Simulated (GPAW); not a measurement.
# Monolayer H-WS2: surface electronic structure, part 2 of 6

Aim: the bands that angle-resolved photoemission would see on monolayer H-WS2, and the vacuum level. Spin–orbit coupling is left out of the bands unless a step names it.

What experiments report for this system:
- Band energy, lowest conduction band at K against Fermi level, parabolic extrapolation from 97% of Gamma-K: 0.69 eV (inverse photoemission; single-orientation single layer on Au(111), about 45% coverage; 300 K; Extrapolated to K assuming a parabolic band from 0.71 eV measured nearby; Fermi level reference set by Au(111) substrate). “Spin structure of K valleys in single-layer WS2 on Au(111)”, 2018, arxiv:1807.11235.
- Band energy, valence band maximum at K above valence band top at Gamma (Gamma states hybridised with Au): 0.51 eV (ARPES; epitaxial single layer on Au(111); 110 K; states at Gamma are hybridised with Au substrate, so the offset differs from a free-standing monolayer). “Growth and electronic structure of epitaxial single-layer WS2 on Au(111)”, 2015, arxiv:1509.05133.
- Relaxation, inward relaxation of the surface S atoms closest to Cr_W: 0.14 Å (CO-tip noncontact atomic force microscopy; CVD-grown monolayer island on epitaxial graphene, isolated unintentional Cr substituent; 6 K; Local relaxation at a Cr defect, inferred from CO-tip AFM contrast). “How Substitutional Point Defects in Two-Dimensional WS2 Induce Charge Localization, Spin-Orbit Splitting, and Strain”, 2020, arxiv:2005.07466.

GPAW 26.7.0; DFT, PBEsol, PAW datasets of GPAW, plane waves, scalar-relativistic.

So far, gap on the k-mesh (eV): step 2 (the crystal that the slab is cut from) 1.44.

## (3) Relaxing the atoms

System of this step: WS2. The cell holds 3 atoms: 2 S and 1 W. Cell: a = 3.183 Å, b = 3.183 Å, c = 18.118 Å, α = 90.0°, β = 90.0°, γ = 120.0°. It derives from WS2. How the cell was made: sheets cut from a layered crystal; 1 sheet. Regions: L1, 1 atom (1 S); L2, 1 atom (1 W); L3, 1 atom (1 S). Vacuum lies along c.

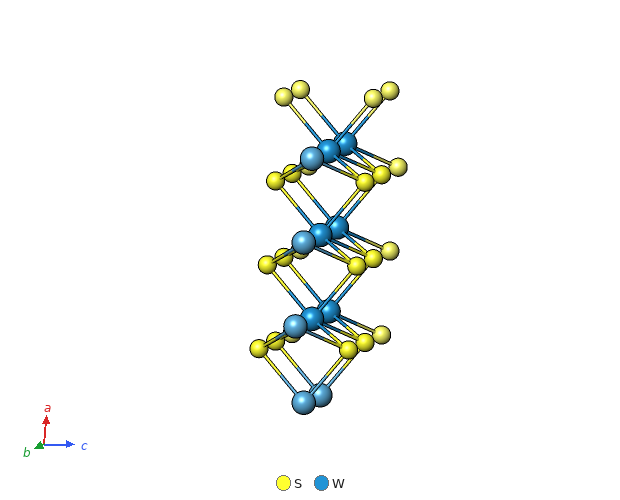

The cell of this step (sulfur yellow, tungsten blue). 3×2×1 cells are drawn. Some periodic images of atoms are drawn too.

The cut or typed positions aren't at rest, and spectra shift with geometry, so the relaxation comes first.

The input, run.py:

```python
import json
import numpy as np
from ase import Atoms
from ase.parallel import paropen
from gpaw import GPAW, PW, FermiDirac, Mixer, MixerDif, setup_paths
from ase.constraints import FixAtoms
from ase.optimize import BFGS
from ase.filters import FrechetCellFilter

setup_paths.insert(0, '.')
atoms = Atoms(['S', 'W', 'S'],
              cell=[[3.183209, 0.0, 0.0], [-1.591604, 2.756739, 0.0], [0.0, 0.0, 18.118172]],
              scaled_positions=[[0.333333, 0.666667, 0.586051], [0.666667, 0.333333, 0.499994], [0.333333, 0.666667, 0.413949]],
              pbc=(True, True, True))
params = dict(mode=PW(420),
              xc='PBEsol',
              kpts={'size': (12, 12, 1), 'gamma': True},
              occupations=FermiDirac(0.02),
              nbands=-8,
              maxiter=200,
              txt='gs.txt',
              mixer=Mixer(0.05, 8, 80))
atoms.calc = calc = GPAW(**params)
opt = BFGS(FrechetCellFilter(atoms, mask=[1, 1, 0, 0, 0, 1]), trajectory='relax.traj', logfile='relax.log')
done = opt.run(fmax=0.03, steps=45)
atoms.get_potential_energy()
ef = calc.get_fermi_level()
nk, ns = len(calc.get_ibz_k_points()), calc.get_number_of_spins()
out = dict(free=atoms.get_potential_energy(force_consistent=True), ef=ef, nel=calc.get_number_of_electrons(), cell=atoms.cell[:], frac=atoms.get_scaled_positions(wrap=False),
           eig=[[calc.get_eigenvalues(k, s) for k in range(nk)] for s in range(ns)], forces=atoms.get_forces(apply_constraint=False), done=bool(done))
out['v'] = calc.get_electrostatic_potential().mean(axis=(0, 1))
with paropen('out.json', 'w') as f:
    json.dump(out, f, default=lambda a: a.tolist())
```

The run is started by

```sh
> gpaw-setup -f PBEsol S > setup.log
> gpaw-setup -f PBEsol W > setup.log
> OMP_NUM_THREADS=1 mpirun -n 4 gpaw python run.py > run.log
```

Numbers of over 12 decimals in the logs are rounded to 6 here.

Output:

```text
__  _  _
 | _ |_)|_||  |
 |__||  | ||/\| - 26.7.0

units:  Angstrom and eV
cores:  4
OpenMP: True

Versions:

Paths:

Git-hashes:

OMP_NUM_THREADS: 1

Environment variables:
  GPAW_CPUPY:          False
  GPAW_DEBUG:          False
  GPAW_MPI_BACKEND:    cgpaw
  GPAW_MPI_OPTIONS:    None
  GPAW_NO_C_EXTENSION: False
  GPAW_NO_GPU_MPI:     False
  GPAW_TRACE:          False
  GPAW_USE_GPUS:       False

Input parameters:
  mode=PW(ecut=420.0),
  kpts=MonkhorstPack(size=(12, 12, 1), gamma=True),
  maxiter=200,
  mixer=Pulay(name='pulay', nmaxold=8, beta=0.05, weight=80, sigma=0.015, g_ss=None),
  nbands=-8,
  occupations=Occupations(name='fermi-dirac', width=0.02, fixmagmom=False),
  xc=XC(name='PBEsol')

Diagonalizing LCAO Hamiltonian
Converting LCAO to pw mode

        S

           W

        S

Atoms  # Å, Bohr magnetons
|   | symbol |         x |        y |         z |    initial magnetic moments |
|---|--------|-----------|----------|-----------|-----------------------------|
| 0 |      S | -0.000001 | 1.837827 | 10.618173 | ( 0.0000,  0.0000,  0.0000) |
| 1 |      W |  1.591606 | 0.918912 |  9.058977 | ( 0.0000,  0.0000,  0.0000) |
| 2 |      S | -0.000001 | 1.837827 |  7.499999 | ( 0.0000,  0.0000,  0.0000) |

Unit cell  # Å
| periodic |         x |        y |         z |   lengths |     angles |
|----------|-----------|----------|-----------|-----------|------------|
|      yes |  3.183209 | 0.000000 |  0.000000 |  3.183209 |  90.000000 |
|      yes | -1.591604 | 2.756739 |  0.000000 |  3.183208 |  90.000000 |
|      yes |  0.000000 | 0.000000 | 18.118172 | 18.118172 | 120.000000 |

Number of symmetries: 1
Symmetry operations  # r_c * U_cc + t_c -> r_c
|   | kind |            matrix            |
|---|------|------------------------------|
| 0 |  E   |  1, 0, 0,  0, 1, 0,  0, 0, 1 |

BZ-sampling:
  Number of BZ points: 144
  Number of IBZ points: 74

  Monkhorst-Pack size: [12, 12, 1]
  Monkhorst-Pack shift: [0.041667, 0.041667, 0.0]

K-points  # in reciprocal-cell coordinates
|     |                                coordinates |     weight |
|-----|--------------------------------------------|------------|
|   0 | ( -0.00000000,  -0.00000000,   0.00000000) | 0.00694444 |
|   1 | ( -0.00000000,   0.08333333,   0.00000000) | 0.01388889 |
|   2 | ( -0.00000000,   0.16666667,   0.00000000) | 0.01388889 |
|   3 | ( -0.00000000,   0.25000000,   0.00000000) | 0.01388889 |
|   4 | ( -0.00000000,   0.33333333,   0.00000000) | 0.01388889 |
|   5 | ( -0.00000000,   0.41666667,   0.00000000) | 0.01388889 |
|   6 | ( -0.00000000,   0.50000000,   0.00000000) | 0.00694444 |
|   7 | (  0.08333333,  -0.41666667,   0.00000000) | 0.01388889 |
|   8 | (  0.08333333,  -0.33333333,   0.00000000) | 0.01388889 |
|   9 | (  0.08333333,  -0.25000000,   0.00000000) | 0.01388889 |
| ... |                                            |            |
|  73 | (  0.50000000,   0.50000000,   0.00000000) | 0.00694444 |

Plane wave coefficients: 3127
Cutoff: 420.0 eV

Spin-components: 1 (collinear spins)
Bands:           21
Projectors:      16
Spin-degeneracy: 2
Datatype:        complex128

  Storage: CPU
  Wave functions: 77_600_544 bytes (19_400_136 per core)
  Projectors: 84_991_072 bytes (21_247_768 per core)

Parallelization:
  kpt:    4
  domain: 1
  band:   1

Density:
  Valence electrons: 26.0
  Components: 1
  Grid points: [16 16 90]
  Charge: 0.0  # |e|

Potential:
  Grid points: [16 16 90]

species:
  S:
    name:    Sulfur
    Z:       16.0
    valence: 6
    core:    10
    charge:  0.0  # [|e|]
    compensation charges:
      type: gauss
      rc: 0.24  # [Å]
      lmax: 2
    cutoffs:
      filter: 1.77  # [Å]
      core: 1.66  # [Å]
    projectors
    | kind |    occ | energy [eV] | rcut [Å] |
    |------|--------|-------------|----------|
    |   3s |  2.000 |     -17.192 |    0.974 |
    |   3p |  4.000 |      -6.978 |    0.979 |
    |    s |        |      10.020 |    0.974 |
    |    p |        |      20.234 |    0.979 |
    |    d |        |       0.000 |    0.900 |

    Using partial waves for S as LCAO basis

  W:
    name:    Tungsten
    Z:       74.0
    valence: 14
    core:    60
    charge:  0.0  # [|e|]
    compensation charges:
      type: gauss
      rc: 0.40  # [Å]
      lmax: 2
    cutoffs:
      filter: 2.36  # [Å]
      core: 3.02  # [Å]
    projectors
    | kind |    occ | energy [eV] | rcut [Å] |
    |------|--------|-------------|----------|
    |   5s |  2.000 |     -78.864 |    1.344 |
    |   6s |  2.000 |      -5.730 |    1.344 |
    |   5p |  6.000 |     -43.252 |    1.355 |
    |   6p |  0.000 |      -1.338 |    1.355 |
    |   5d |  4.000 |      -4.526 |    1.228 |
    |    d |        |      22.686 |    1.228 |

    Using partial waves for W as LCAO basis

Reference energy: -460323.169833  # eV

eigensolver:
  PPCG
  Converge bands: occupied
  niter=2

density mixing:
  Pulay-Mixer
  Linear mixing parameters: 0.05
  Old densities: 8
  Fourier metric: weight=80, sigma=0.015

occupation numbers:
  Fermi-Dirac:
    width: 0.0200  # eV

poisson solver:
  ecut: 3360.0  # eV

xc functional:
  name: PBEsol with 2 nearest neighbor stencil

Initialization done in: 1.293 s

convergence criteria:
- Maximum [total energy] change in last 3 cyles: 0.0005 eV / valence electron
- Maximum integral of absolute [dens]ity change: 0.0001 electrons / valence electron
- Maximum integral of absolute [eigenst]ate change: 4e-08 eV^2 / valence electron
maximum number of iterations: 200

SCF iterations
|iter     |     time |      energy | eigst |  dens |
|---------|----------|-------------|-------|-------|
|iter:   1|       0s |  -24.140575 | +0.18 |       |
|iter:   2|       2s |  -24.101366 | -1.45 | -1.18 |
|iter:   3|       4s |  -23.830092 | -1.65 | -1.22 |
|iter:   4|       5s |  -23.811162 | -2.74 | -1.50 |
|iter:   5|       7s |  -23.800494 | -2.56 | -1.58 |
|iter:   6|       9s |  -23.799516c| -3.10 | -1.82 |
|iter:   7|      10s |  -23.797774c| -3.66 | -2.51 |
|iter:   8|      12s |  -23.797917c| -4.50 | -2.75 |
|iter:   9|      14s |  -23.797757c| -4.40 | -2.97 |
|iter:  10|      15s |  -23.797749c| -5.30 | -3.53 |
|iter:  11|      17s |  -23.797747c| -5.79 | -3.78 |
|iter:  12|      19s |  -23.797747c| -6.37 | -4.48c|
|iter:  13|      20s |  -23.797747c| -6.72 | -4.53c|
|iter:  14|      22s |  -23.797747c| -7.21 | -4.93c|
|iter:  15|      23s |  -23.797747c| -7.48c| -5.13c|

Converged in 15 steps
SCF loop duration: 24.965 s (1.664 s/step)
Energy contributions relative to reference atoms: (reference = -460323.169833)

Energy contributions:
[...]
Xc:              -22.222812
  Entropy:           0.000000
  Spinorbit:         0.000000
  ----------------------------
  Free energy:     -23.811052
  Extrapolated:    -23.811052

dipole moment: (-0.286322, 0.165313, 0.000043)  # |e|*Ang

Fermi level: 0.139
Eigenvalues  # (at kpt = [-0.000, -0.000, 0.000])
| band index |      eig [eV] | occ [0-2] |
|------------|---------------|-----------|
[...]
|        ... |               |           |
[...]
Gap: 1.898 eV
Transition (v -> c):
  (s=0, k=52, n=12, [0.33, 0.33, 0.00]) -> (s=0, k=52, n=13, [0.33, 0.33, 0.00])
No difference between direct/indirect transitions

Stress tensor  # eV/Ang^3
|         x |         y |         z |
|-----------|-----------|-----------|
[...]
Stress computation time: 1.134  # s

Forces  # eV/Ang
|        x |        y |        z |
|----------|----------|----------|
| -0.00001 |  0.00001 |  0.16054 |  # S    0
|  0.00003 | -0.00002 | -0.00157 |  # W    1
| -0.00001 |  0.00001 | -0.16000 |  # S    2

Force computation time: 0.129  # s
Interpolating wave functions to new cell

        S

           W

        S

Atoms  # Å, Bohr magnetons
|   | symbol |        x |        y |         z |    initial magnetic moments |
|---|--------|----------|----------|-----------|-----------------------------|
| 0 |      S | 0.000000 | 1.813507 | 10.626922 | ( 0.0000,  0.0000,  0.0000) |
| 1 |      W | 1.570543 | 0.906754 |  9.059001 | ( 0.0000,  0.0000,  0.0000) |
| 2 |      S | 0.000000 | 1.813507 |  7.491159 | ( 0.0000,  0.0000,  0.0000) |

Unit cell  # Å
| periodic |         x |        y |         z |   lengths |     angles |
|----------|-----------|----------|-----------|-----------|------------|
|      yes |  3.141085 | 0.000000 |  0.000000 |  3.141085 |  90.000000 |
|      yes | -1.570542 | 2.720260 |  0.000000 |  3.141085 |  90.000000 |
|      yes |  0.000000 | 0.000000 | 18.118172 | 18.118172 | 119.999977 |

Number of symmetries: 1
Symmetry operations  # r_c * U_cc + t_c -> r_c
|   | kind |            matrix            |
|---|------|------------------------------|
| 0 |  E   |  1, 0, 0,  0, 1, 0,  0, 0, 1 |

BZ-sampling:
  Number of BZ points: 144
  Number of IBZ points: 74

  Monkhorst-Pack size: [12, 12, 1]
  Monkhorst-Pack shift: [0.041667, 0.041667, 0.0]

K-points  # in reciprocal-cell coordinates
|     |                                coordinates |     weight |
|-----|--------------------------------------------|------------|
[...]
|   3 | ( -0.00000000,   0.25000000,   0.00000000) | 0.01388889 |
|   4 | ( -0.00000000,   0.33333333,   0.00000000) | 0.01388889 |
|   5 | ( -0.00000000,   0.41666667,   0.00000000) | 0.01388889 |
|   6 | ( -0.00000000,   0.50000000,   0.00000000) | 0.00694444 |
|   7 | (  0.08333333,  -0.41666667,   0.00000000) | 0.01388889 |
|   8 | (  0.08333333,  -0.33333333,   0.00000000) | 0.01388889 |
|   9 | (  0.08333333,  -0.25000000,   0.00000000) | 0.01388889 |
| ... |                                            |            |
|  73 | (  0.50000000,   0.50000000,   0.00000000) | 0.00694444 |

Plane wave coefficients: 3044
Cutoff: 420.0 eV

Spin-components: 1 (collinear spins)
Bands:           21
Projectors:      16
Spin-degeneracy: 2
Datatype:        complex128

  Storage: CPU
  Wave functions: 74_318_496 bytes (18_579_624 per core)
  Projectors: 81_396_448 bytes (20_349_112 per core)

Parallelization:
  kpt:    4
  domain: 1
  band:   1

Density:
  Valence electrons: 26.0
  Components: 1
  Grid points: [15 15 90]
  Charge: 0.0  # |e|

Potential:
  Grid points: [15 15 90]

species:
  S:
    name:    Sulfur
    Z:       16.0
    valence: 6
    core:    10
    charge:  0.0  # [|e|]
    compensation charges:
      type: gauss
      rc: 0.24  # [Å]
      lmax: 2
    cutoffs:
      filter: 1.77  # [Å]
      core: 1.66  # [Å]
    projectors
    | kind |    occ | energy [eV] | rcut [Å] |
    |------|--------|-------------|----------|
    |   3s |  2.000 |     -17.192 |    0.974 |
    |   3p |  4.000 |      -6.978 |    0.979 |
    |    s |        |      10.020 |    0.974 |
    |    p |        |      20.234 |    0.979 |
    |    d |        |       0.000 |    0.900 |

    Using partial waves for S as LCAO basis

  W:
    name:    Tungsten
    Z:       74.0
    valence: 14
    core:    60
    charge:  0.0  # [|e|]
    compensation charges:
      type: gauss
      rc: 0.40  # [Å]
      lmax: 2
    cutoffs:
      filter: 2.36  # [Å]
      core: 3.02  # [Å]
    projectors
    | kind |    occ | energy [eV] | rcut [Å] |
    |------|--------|-------------|----------|
    |   5s |  2.000 |     -78.864 |    1.344 |
    |   6s |  2.000 |      -5.730 |    1.344 |
    |   5p |  6.000 |     -43.252 |    1.355 |
    |   6p |  0.000 |      -1.338 |    1.355 |
    |   5d |  4.000 |      -4.526 |    1.228 |
    |    d |        |      22.686 |    1.228 |

    Using partial waves for W as LCAO basis

Reference energy: -460323.169833  # eV

eigensolver:
  PPCG
  Converge bands: occupied
  niter=2

density mixing:
  Pulay-Mixer
  Linear mixing parameters: 0.05
  Old densities: 8
  Fourier metric: weight=80, sigma=0.015

occupation numbers:
  Fermi-Dirac:
    width: 0.0200  # eV

poisson solver:
  ecut: 3360.0  # eV

xc functional:
  name: PBEsol with 2 nearest neighbor stencil

Initialization done in: 0.454 s

convergence criteria:
- Maximum [total energy] change in last 3 cyles: 0.0005 eV / valence electron
- Maximum integral of absolute [dens]ity change: 0.0001 electrons / valence electron
- Maximum integral of absolute [eigenst]ate change: 4e-08 eV^2 / valence electron
maximum number of iterations: 200

SCF iterations
|iter     |     time |      energy | eigst |  dens |
|---------|----------|-------------|-------|-------|
|iter:   1|      84s |  -23.984926 | -1.27 |       |
|iter:   2|      86s |  -23.907657 | -3.07 | -1.54 |
|iter:   3|      88s |  -23.821597 | -2.17 | -1.68 |
|iter:   4|      89s |  -23.815042 | -3.10 | -2.12 |
|iter:   5|      91s |  -23.812244c| -3.47 | -2.40 |
|iter:   6|      93s |  -23.812207c| -4.92 | -2.89 |
|iter:   7|      94s |  -23.812183c| -5.77 | -3.15 |
|iter:   8|      96s |  -23.812192c| -5.99 | -3.34 |
|iter:   9|      97s |  -23.812203c| -6.28 | -3.57 |
|iter:  10|      99s |  -23.812195c| -5.96 | -3.59 |
|iter:  11|     101s |  -23.812195c| -7.48c| -4.56c|

Converged in 11 steps
SCF loop duration: 17.970 s (1.634 s/step)
Energy contributions relative to reference atoms: (reference = -460323.169833)

Energy contributions:
  Kinetic:          17.004509
  Coulomb:         -18.673871
  Zero:              0.035852
  External:          0.000000
  Xc:              -22.178685
  Entropy:          -0.000000
  Spinorbit:         0.000000
  ----------------------------
  Free energy:     -23.812195
  Extrapolated:    -23.812195

dipole moment: (-0.297081, 0.171524, 0.000031)  # |e|*Ang

Fermi level: 0.568
Eigenvalues  # (at kpt = [-0.000, -0.000, 0.000])
| band index |      eig [eV] | occ [0-2] |
|------------|---------------|-----------|
[...]
|        ... |               |           |
[...]
|         16 |         2.191 |     0.000 |
|         17 |         4.133 |     0.000 |
|         18 |         4.542 |     0.000 |
|         19 |         4.667 |     0.000 |
|         20 |         5.538 |     0.000 |

Gap: 1.954 eV
Transition (v -> c):
  (s=0, k=52, n=12, [0.33, 0.33, 0.00]) -> (s=0, k=52, n=13, [0.33, 0.33, 0.00])
No difference between direct/indirect transitions

Stress tensor  # eV/Ang^3
|         x |         y |         z |
|-----------|-----------|-----------|
| -0.000328 | -0.000000 | -0.000000 |
| -0.000000 | -0.000328 |  0.000000 |
| -0.000000 |  0.000000 |  0.000293 |

Stress computation time: 1.176  # s

Forces  # eV/Ang
|        x |        y |        z |
|----------|----------|----------|
|  0.00001 | -0.00001 |  0.02503 |  # S    0
| -0.00000 |  0.00000 |  0.00142 |  # W    1
|  0.00001 | -0.00001 | -0.02697 |  # S    2

Force computation time: 0.141  # s
```

Wall time 1.8 min (4 MPI ranks of Arm Neoverse V1, shared host); 7.1 min of CPU time.

Step by step:

```csv
step,energy less that of the first step (eV),largest force (eV/Å),volume (Å³)
1,0.0000,0.1118,158.99
2,-0.0053,0.0256,158.29
3,-0.0126,0.1884,155.93
4,-0.0133,0.1605,155.60
5,-0.0144,0.0270,154.81
```

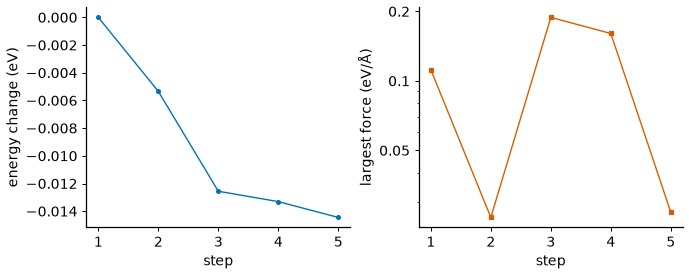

Energy and largest force along the relaxation.

```csv
cell as run,before,after,change
a (Å),3.183,3.141,-1.3 %
b (Å),3.183,3.141,-1.3 %
```

The relaxed structure:

```cif
data_structure
_symmetry_space_group_name_H-M 'P 1'
_symmetry_Int_Tables_number 1
_cell_length_a 3.1411
_cell_length_b 3.1411
_cell_length_c 18.1182
_cell_angle_alpha 90.000
_cell_angle_beta 90.000
_cell_angle_gamma 120.000
_cell_volume 154.81
loop_
_atom_site_label
_atom_site_type_symbol
_atom_site_fract_x
_atom_site_fract_y
_atom_site_fract_z
_atom_site_occupancy
S1 S 0.33333 0.66667 0.58653 1
W2 W 0.66667 0.33333 0.50000 1
S3 S 0.33333 0.66667 0.41346 1
```

This step gave:

- free energy: -23.81 eV
- Fermi energy: 0.5678 eV
- gap on the k-mesh: 1.954 eV
- ionisation potential, upper face: 5.740 eV
- upper vacuum level less the lowest empty level (Kohn–Sham affinity): 3.786 eV
- ionisation potential, lower face: 5.740 eV

The relaxation ends with a reported largest force of 0.027 eV/Å.

(Part 2 of 6 ends here.)

[Logs are printed without paths, hosts, clocks, repeated set-up lines and the standing remarks that a program may print on its own settings, such as how far it seeks lower states.]

[Hosts, paths, dates, database ids (printed as entryN), source tags and the programs' standing remarks are cut or masked in the printed files.]

[Maps of the electrostatic potential energy from the unnamed code leave out the sawtooth potential of an applied field or a dipole correction, so their vacuum need not be flat; work functions include it.]
